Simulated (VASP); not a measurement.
**Geometry relaxation of Sr (part 1 of 2)**

The run: geometry relaxation of Sr (Fm-3m, 1 atom in the cell). Method and program: Kohn-Sham DFT of a periodic cell, PBE with D3(BJ), VASP PAW PBE potentials, recommended, no spin polarisation (VASP 6.6.1).

The structure derives from an entry of the Crystallography Open Database.

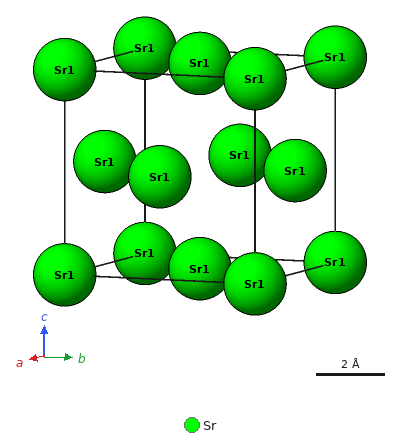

Fig. 1: The structure as given in the input (spheres-only view of the cell 4 times as large as that of the calculation, set on its symmetry axes, seen slightly off an axis; atoms are numbered from 1 in the order of the input). An atom can appear more than once, as a periodic image.

**INCAR**
```
PREC     = Accurate       # precision mode
ENCUT    = 600            # plane-wave cutoff, eV
EDIFF    = 1E-6           # SCF threshold, eV
ISMEAR   = -1             # smearing method
SIGMA    = 0.05           # smearing width, eV
LREAL    = False          # projectors in reciprocal space
LASPH    = True           # aspherical terms in the spheres
NELM     = 60             # most SCF steps
ALGO     = Normal         # electronic algorithm
ISIF     = 3              # what is computed and relaxed
LWAVE    = False          # write WAVECAR
LCHARG   = False          # write CHGCAR
GGA      = PE             # functional
IVDW     = 12             # dispersion correction
IBRION   = 2              # ionic algorithm
NSW      = 40             # ionic steps
EDIFFG   = -0.005         # ionic threshold
```

**KPOINTS**
```
Automatic mesh
0
Gamma
  8 8 8
```

**POSCAR**
```
Sr
1.0
    0.0000000000      3.0423500000      3.0423500000
    3.0423500000      0.0000000000      3.0423500000
    3.0423500000      3.0423500000      0.0000000000
Sr
1
Direct
    0.0000000000      0.0000000000      0.0000000000
```

Launched with:
```bash
cat potpaw_PBE.64/Sr_sv/POTCAR > POTCAR
mpirun -np 1 vasp_std > vasp.out
```

**OSZICAR**
```
N       E                     dE             d eps       ncg     rms          rms(c)
DAV:   1     0.392609021681E+02    0.39261E+02   -0.51283E+03   522   0.107E+03
DAV:   2     0.268449432034E+00   -0.38992E+02   -0.38617E+02   577   0.170E+02
DAV:   3    -0.158818642912E+01   -0.18566E+01   -0.18458E+01   776   0.306E+01
DAV:   4    -0.164086914843E+01   -0.52683E-01   -0.52633E-01   734   0.536E+00
DAV:   5    -0.164224167927E+01   -0.13725E-02   -0.13719E-02   851   0.478E-01    0.109E+01
DAV:   6    -0.164376964259E+01   -0.15280E-02   -0.65343E-03   623   0.113E+00    0.615E+00
DAV:   7    -0.164470898494E+01   -0.93934E-03   -0.11632E-02   578   0.149E+00    0.293E-01
DAV:   8    -0.164471041231E+01   -0.14274E-05   -0.18410E-03   821   0.272E-01    0.120E-01
DAV:   9    -0.164472938681E+01   -0.18974E-04   -0.22272E-05   704   0.579E-02    0.371E-02
DAV:  10    -0.164474307704E+01   -0.13690E-04   -0.88536E-06   601   0.305E-02    0.363E-02
DAV:  11    -0.164474266695E+01    0.41010E-06   -0.43825E-07   393   0.744E-03
   1 F= -.18356724E+01 E0= -.18313272E+01  d E =-.183567E+01
       N       E                     dE             d eps       ncg     rms          rms(c)
DAV:   1    -0.177577539723E+01   -0.13103E+00   -0.32804E+00   625   0.150E+01    0.246E+00
DAV:   2    -0.167002516892E+01    0.10575E+00   -0.23050E-01   548   0.473E+00    0.104E+00
DAV:   3    -0.163913716210E+01    0.30888E-01   -0.20812E-01   767   0.288E+00    0.857E-01
DAV:   4    -0.164255347912E+01   -0.34163E-02   -0.50782E-03   581   0.682E-01    0.413E-01
DAV:   5    -0.164566531951E+01   -0.31118E-02   -0.57890E-03   794   0.488E-01    0.967E-02
DAV:   6    -0.164587190872E+01   -0.20659E-03   -0.53752E-04   883   0.172E-01    0.252E-02
DAV:   7    -0.164586835546E+01    0.35533E-05   -0.23575E-05   835   0.390E-02    0.805E-03
DAV:   8    -0.164586757439E+01    0.78107E-06   -0.25560E-06   550   0.128E-02
   2 F= -.18450559E+01 E0= -.18413407E+01  d E =-.938342E-02
       N       E                     dE             d eps       ncg     rms          rms(c)
DAV:   1    -0.173260603784E+01   -0.86738E-01   -0.23021E+00   638   0.125E+01    0.210E+00
DAV:   2    -0.165725616906E+01    0.75350E-01   -0.15862E-01   547   0.392E+00    0.869E-01
DAV:   3    -0.163600618563E+01    0.21250E-01   -0.14739E-01   759   0.241E+00    0.751E-01
DAV:   4    -0.163851360719E+01   -0.25074E-02   -0.34197E-03   592   0.563E-01    0.361E-01
DAV:   5    -0.164074897755E+01   -0.22354E-02   -0.44052E-03   784   0.430E-01    0.774E-02
DAV:   6    -0.164087867315E+01   -0.12970E-03   -0.33453E-04   878   0.139E-01    0.206E-02
DAV:   7    -0.164087700572E+01    0.16674E-05   -0.14670E-05   807   0.322E-02    0.631E-03
DAV:   8    -0.164087637976E+01    0.62596E-06   -0.15521E-06   435   0.104E-02
   3 F= -.18472842E+01 E0= -.18440841E+01  d E =-.116118E-01
       N       E                     dE             d eps       ncg     rms          rms(c)
DAV:   1    -0.164184137502E+01   -0.96437E-03   -0.11148E-02   601   0.878E-01    0.173E-01
DAV:   2    -0.164150839395E+01    0.33298E-03   -0.90788E-04   549   0.306E-01    0.641E-02
DAV:   3    -0.164139560324E+01    0.11279E-03   -0.48336E-04   761   0.140E-01    0.507E-02
DAV:   4    -0.164140692612E+01   -0.11323E-04   -0.16911E-05   918   0.295E-02    0.291E-02
DAV:   5    -0.164141133191E+01   -0.44058E-05   -0.44528E-05   768   0.399E-02    0.676E-03
DAV:   6    -0.164141166969E+01   -0.33778E-06   -0.27784E-07   324   0.384E-03
   4 F= -.18473010E+01 E0= -.18440657E+01  d E =-.116286E-01
```

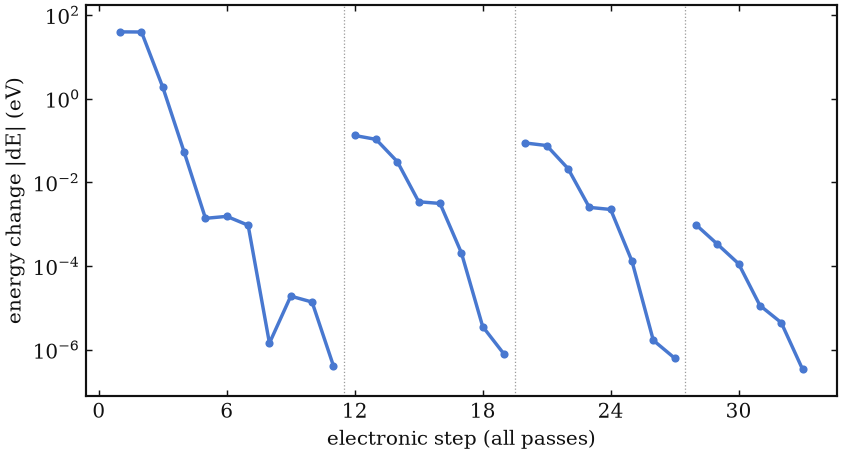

Fig. 2: Convergence of the self-consistent field: energy change |dE| against the electronic step. Each stretch between dotted lines is the SCF of one geometry step of a relaxation. The 4 ionic steps take 6 to 11 electronic steps each.

**Parts of OUTCAR**
```
PREC = Accurate
   ENCUT = 600
   EDIFF = 1E-6
   ISMEAR = -1
   LREAL = False
   LASPH = True
   NELM = 60
   ISIF = 3
   GGA = PE
   IVDW = 12
   IBRION = 2
   NSW = 40
   EDIFFG = -0.005
 IVDW          = 12
 VDW_S6        =  1.00000000  s6, scaling of the dipole-dipole dispersion
 VDW_S8        =  0.78750002  s8, scaling of the dipole-quadrupole dispersion
 VDW_A1        =  0.42890000  a1, scaling of the critical radii
 VDW_A2        =  4.44070005  a2, offset of the critical radii
 VDW_RADIUS    = 50.20216178  two-body interaction cutoff (in Angstroms)
 VDW_CNRADIUS  = 21.16708996  CN, coordination number cutoff (in Angstroms)

 ion  position               nearest neighbor table
   1  0.000  0.000  0.000-

  LATTYP: Found a face centered cubic cell.
 ALAT       =     6.0847000000

  Lattice vectors:

 A1 = (   0.0000000000,   3.0423500000,   3.0423500000)
 A2 = (   3.0423500000,   0.0000000000,   3.0423500000)
 A3 = (   3.0423500000,   3.0423500000,   0.0000000000)

Analysis of symmetry for initial positions (statically):
=====================================================================
 Subroutine PRICEL returns:
 Original cell was already a primitive cell.

 Routine SETGRP: Setting up the symmetry group for a
 face centered cubic supercell.

 Subroutine GETGRP returns: Found 48 space group operations
 (whereof 48 operations were pure point group operations)
 out of a pool of 48 trial point group operations.

The static configuration has the point symmetry O_h .

Analysis of symmetry for dynamics (positions and initial velocities):
=====================================================================
 Subroutine PRICEL returns:
 Original cell was already a primitive cell.

 Routine SETGRP: Setting up the symmetry group for a
 face centered cubic supercell.

 Subroutine GETGRP returns: Found 48 space group operations
 (whereof 48 operations were pure point group operations)
 out of a pool of 48 trial point group operations.

The dynamic configuration has the point symmetry O_h .

 Subroutine INISYM returns: Found 48 space group operations
 (whereof 48 operations are pure point group operations),
 and found     1 'primitive' translations

----------------------------------------------------------------------------------------

                                     Primitive cell

  volume of cell :      56.3193

  direct lattice vectors                    reciprocal lattice vectors
     0.000000000  3.042350000  3.042350000    -0.164346640  0.164346640  0.164346640
     3.042350000  0.000000000  3.042350000     0.164346640 -0.164346640  0.164346640
     3.042350000  3.042350000  0.000000000     0.164346640  0.164346640 -0.164346640

  length of vectors
     4.302532631  4.302532631  4.302532631     0.284656730  0.284656730  0.284656730

  position of ions in fractional coordinates (direct lattice)
     0.000000000  0.000000000  0.000000000

  ion indices of the primitive-cell ions
   primitive index   ion index
                 1           1

----------------------------------------------------------------------------------------

 KPOINTS: Automatic mesh

Automatic generation of k-mesh.
 Grid dimensions read from file:
 generate k-points for:    8    8    8

 Generating k-lattice:

  Cartesian coordinates                     Fractional coordinates (reciprocal lattice)
    -0.020543330  0.020543330  0.020543330     0.125000000  0.000000000  0.000000000
     0.020543330 -0.020543330  0.020543330     0.000000000  0.125000000  0.000000000
     0.020543330  0.020543330 -0.020543330     0.000000000  0.000000000  0.125000000

  Length of vectors
     0.035582091  0.035582091  0.035582091

  Shift w.r.t. Gamma in fractional coordinates (k-lattice)
     0.000000000  0.000000000  0.000000000

 Subroutine IBZKPT returns following result:
 ===========================================

 Found     29 irreducible k-points:

 Following reciprocal coordinates:
            Coordinates               Weight
  0.000000  0.000000  0.000000      1.000000
  0.125000  0.000000  0.000000      8.000000
  0.250000  0.000000  0.000000      8.000000
  0.375000  0.000000  0.000000      8.000000
  0.500000  0.000000  0.000000      4.000000
  0.125000  0.125000  0.000000      6.000000
  0.250000  0.125000  0.000000     24.000000
  0.375000  0.125000  0.000000     24.000000
  0.500000  0.125000  0.000000     24.000000
 -0.375000  0.125000  0.000000     24.000000
 -0.250000  0.125000  0.000000     24.000000
 -0.125000  0.125000  0.000000     12.000000
  0.250000  0.250000  0.000000      6.000000
  0.375000  0.250000  0.000000     24.000000
  0.500000  0.250000  0.000000     24.000000
 -0.375000  0.250000  0.000000     24.000000
 -0.250000  0.250000  0.000000     12.000000
  0.375000  0.375000  0.000000      6.000000
  0.500000  0.375000  0.000000     24.000000
 -0.375000  0.375000  0.000000     12.000000
  0.500000  0.500000  0.000000      3.000000
  0.375000  0.250000  0.125000     24.000000
  0.500000  0.250000  0.125000     48.000000
 -0.375000  0.250000  0.125000     24.000000
 [... further k-points ...]
   k-points           NKPTS =     29   k-points in BZ     NKDIM =     29   number of bands    NBANDS=      9
   number of dos      NEDOS =    301   number of ions     NIONS =      1
   total plane-waves  NPLWV =  46656
   dimension x,y,z NGX =    36 NGY =   36 NGZ =   36
   dimension x,y,z NGXF=    72 NGYF=   72 NGZF=   72
   ions per type =               1
   NGX,Y,Z   is equivalent  to a cutoff of  13.91, 13.91, 13.91 a.u.
   NGXF,Y,Z  is equivalent  to a cutoff of  27.82, 27.82, 27.82 a.u.
 SYSTEM =  unknown system
   PREC   = accura    normal or accurate (medium, high low for compatibility)
   ISTART =      0    job   : 0-new  1-cont  2-samecut
   ICHARG =      2    charge: 1-file 2-atom 10-const
   ISPIN  =      1    spin polarized calculation?
   LNONCOLLINEAR =      F non collinear calculations
   LSORBIT =      F    spin-orbit coupling
   LASPH  =      T    aspherical Exc in radial PAW
   ENCUT  =  600.0 eV  44.10 Ry    6.64 a.u.   8.59  8.59  8.59*2*pi/ulx,y,z
   NELM   =     60;   NELMIN=  2; NELMDL= -5     # of ELM steps
   EDIFF  = 0.1E-05   stopping-criterion for ELM
   LREAL  =      F    real-space projection
   EDIFFG = -.5E-02   stopping-criterion for IOM
   NSW    =     40    number of steps for IOM
   IBRION =      2    ionic relax: 0-MD 1-quasi-New 2-CG
   NFREE  =      1    steps in history (QN), initial steepest desc. (CG)
   ISIF   =      3    stress and relaxation
   ISYM   =      2    0-nonsym 1-usesym 2-fastsym
   POTIM  = 0.5000    time-step for ionic-motion
   TEBEG  =    0.0;   TEEND  =   0.0 temperature during run
   PSTRESS=    0.0 pullay stress
   NELECT =      10.0000    total number of electrons
   NUPDOWN=      -1.0000    fix difference up-down
   EMIN   =  10.00;   EMAX   =-10.00  energy-range for DOS
   EFERMI =   0.00;   METHOD = LEGACY
   ISMEAR =    -1;   SIGMA  =   0.05  broadening in eV -4-tet -1-fermi 0-gaus
   EFERMI_NEDOS =   21; number of points for ismear=-14 and -15
   IALGO  =     38    algorithm
   IMIX   =      4    mixing-type and parameters
     AMIX     =   0.40;   BMIX     =  1.00
     AMIX_MAG =   1.60;   BMIX_MAG =  1.00
  volume/ion in A,a.u.               =      56.32       380.06
  Fermi-wavevector in a.u.,A,eV,Ry     =   0.920144  1.738819 11.519569  0.846664
  Thomas-Fermi vector in A             =   2.045416
   LORBIT       =      0    0 simple, 1 ext, 2 COOP (PROOUT), +10 PAW based schemes
   GGA     = PE    functional components
   LHFCALC =     F    Hartree Fock is set to
   AEXX    =    0.0000 exact exchange contribution
   IVDW    =    12    specifies the selected vdW correction
   LEPSILON=     F    determine dielectric tensor
   LRPA    =     F    only Hartree local field effects (RPA)
 conjugate gradient relaxation of ions
 non-spin polarized calculation
  energy-cutoff  :      600.00
  volume of cell :       56.32
 maximum number of plane-waves:      1895
 NGX is ok and might be reduce to    36
   NGX = 17   NGY = 17   NGZ = 17

--------------------------------------- Ionic step        1  -------------------------------------------

 number of electron      10.0000000 magnetization
```
